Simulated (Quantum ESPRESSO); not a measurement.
# Zone-centre vibrations of BaLiF₃

BaLiF₃ in the cubic space group Pm3̄m, with a = 3.892 Å. The modes were computed with LDA in Quantum ESPRESSO, at the computed lattice constants. Each line is drawn with a width of 8 cm⁻¹, chosen for the plot; the lines are those of transverse modes, and the longitudinal ones of polar modes lie higher.

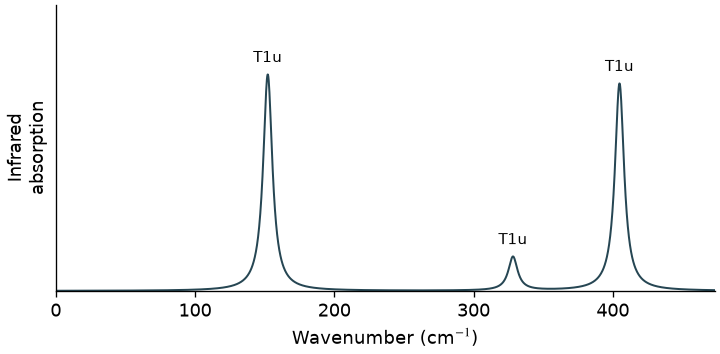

The primitive cell has five atoms, so there are 12 optical modes at the zone centre; they fall on four frequencies. The strongest infrared line is the T1u one at 152.2 cm⁻¹.

Whether BaLiF₃ takes this structure at room conditions isn't tested here.

Wall times in the study that this comes from, which may hold more runs than are used here (LDA, BaLiF3, 5 atoms, k-mesh 8×8×8, cutoff 92 Ry), on shared hosts:

| program | run | hardware | wall time |
| --- | --- | --- | --- |
| Quantum ESPRESSO's pw.x | SCF | 4 MPI ranks of Intel Xeon Platinum 8488C (Sapphire Rapids) | 21 s |
| Quantum ESPRESSO's ph.x | phonons by linear response | 4 MPI ranks of Intel Xeon Platinum 8488C (Sapphire Rapids) | 11 min |
| Quantum ESPRESSO's dynmat.x | zone-centre modes, IR and Raman | 1 thread of Intel Xeon Platinum 8488C (Sapphire Rapids) | 0.78 s |

Each time is that of one step. Some steps read the files of earlier runs, which need not all be listed here.

[This study's Quantum ESPRESSO runs used version 7.5.]
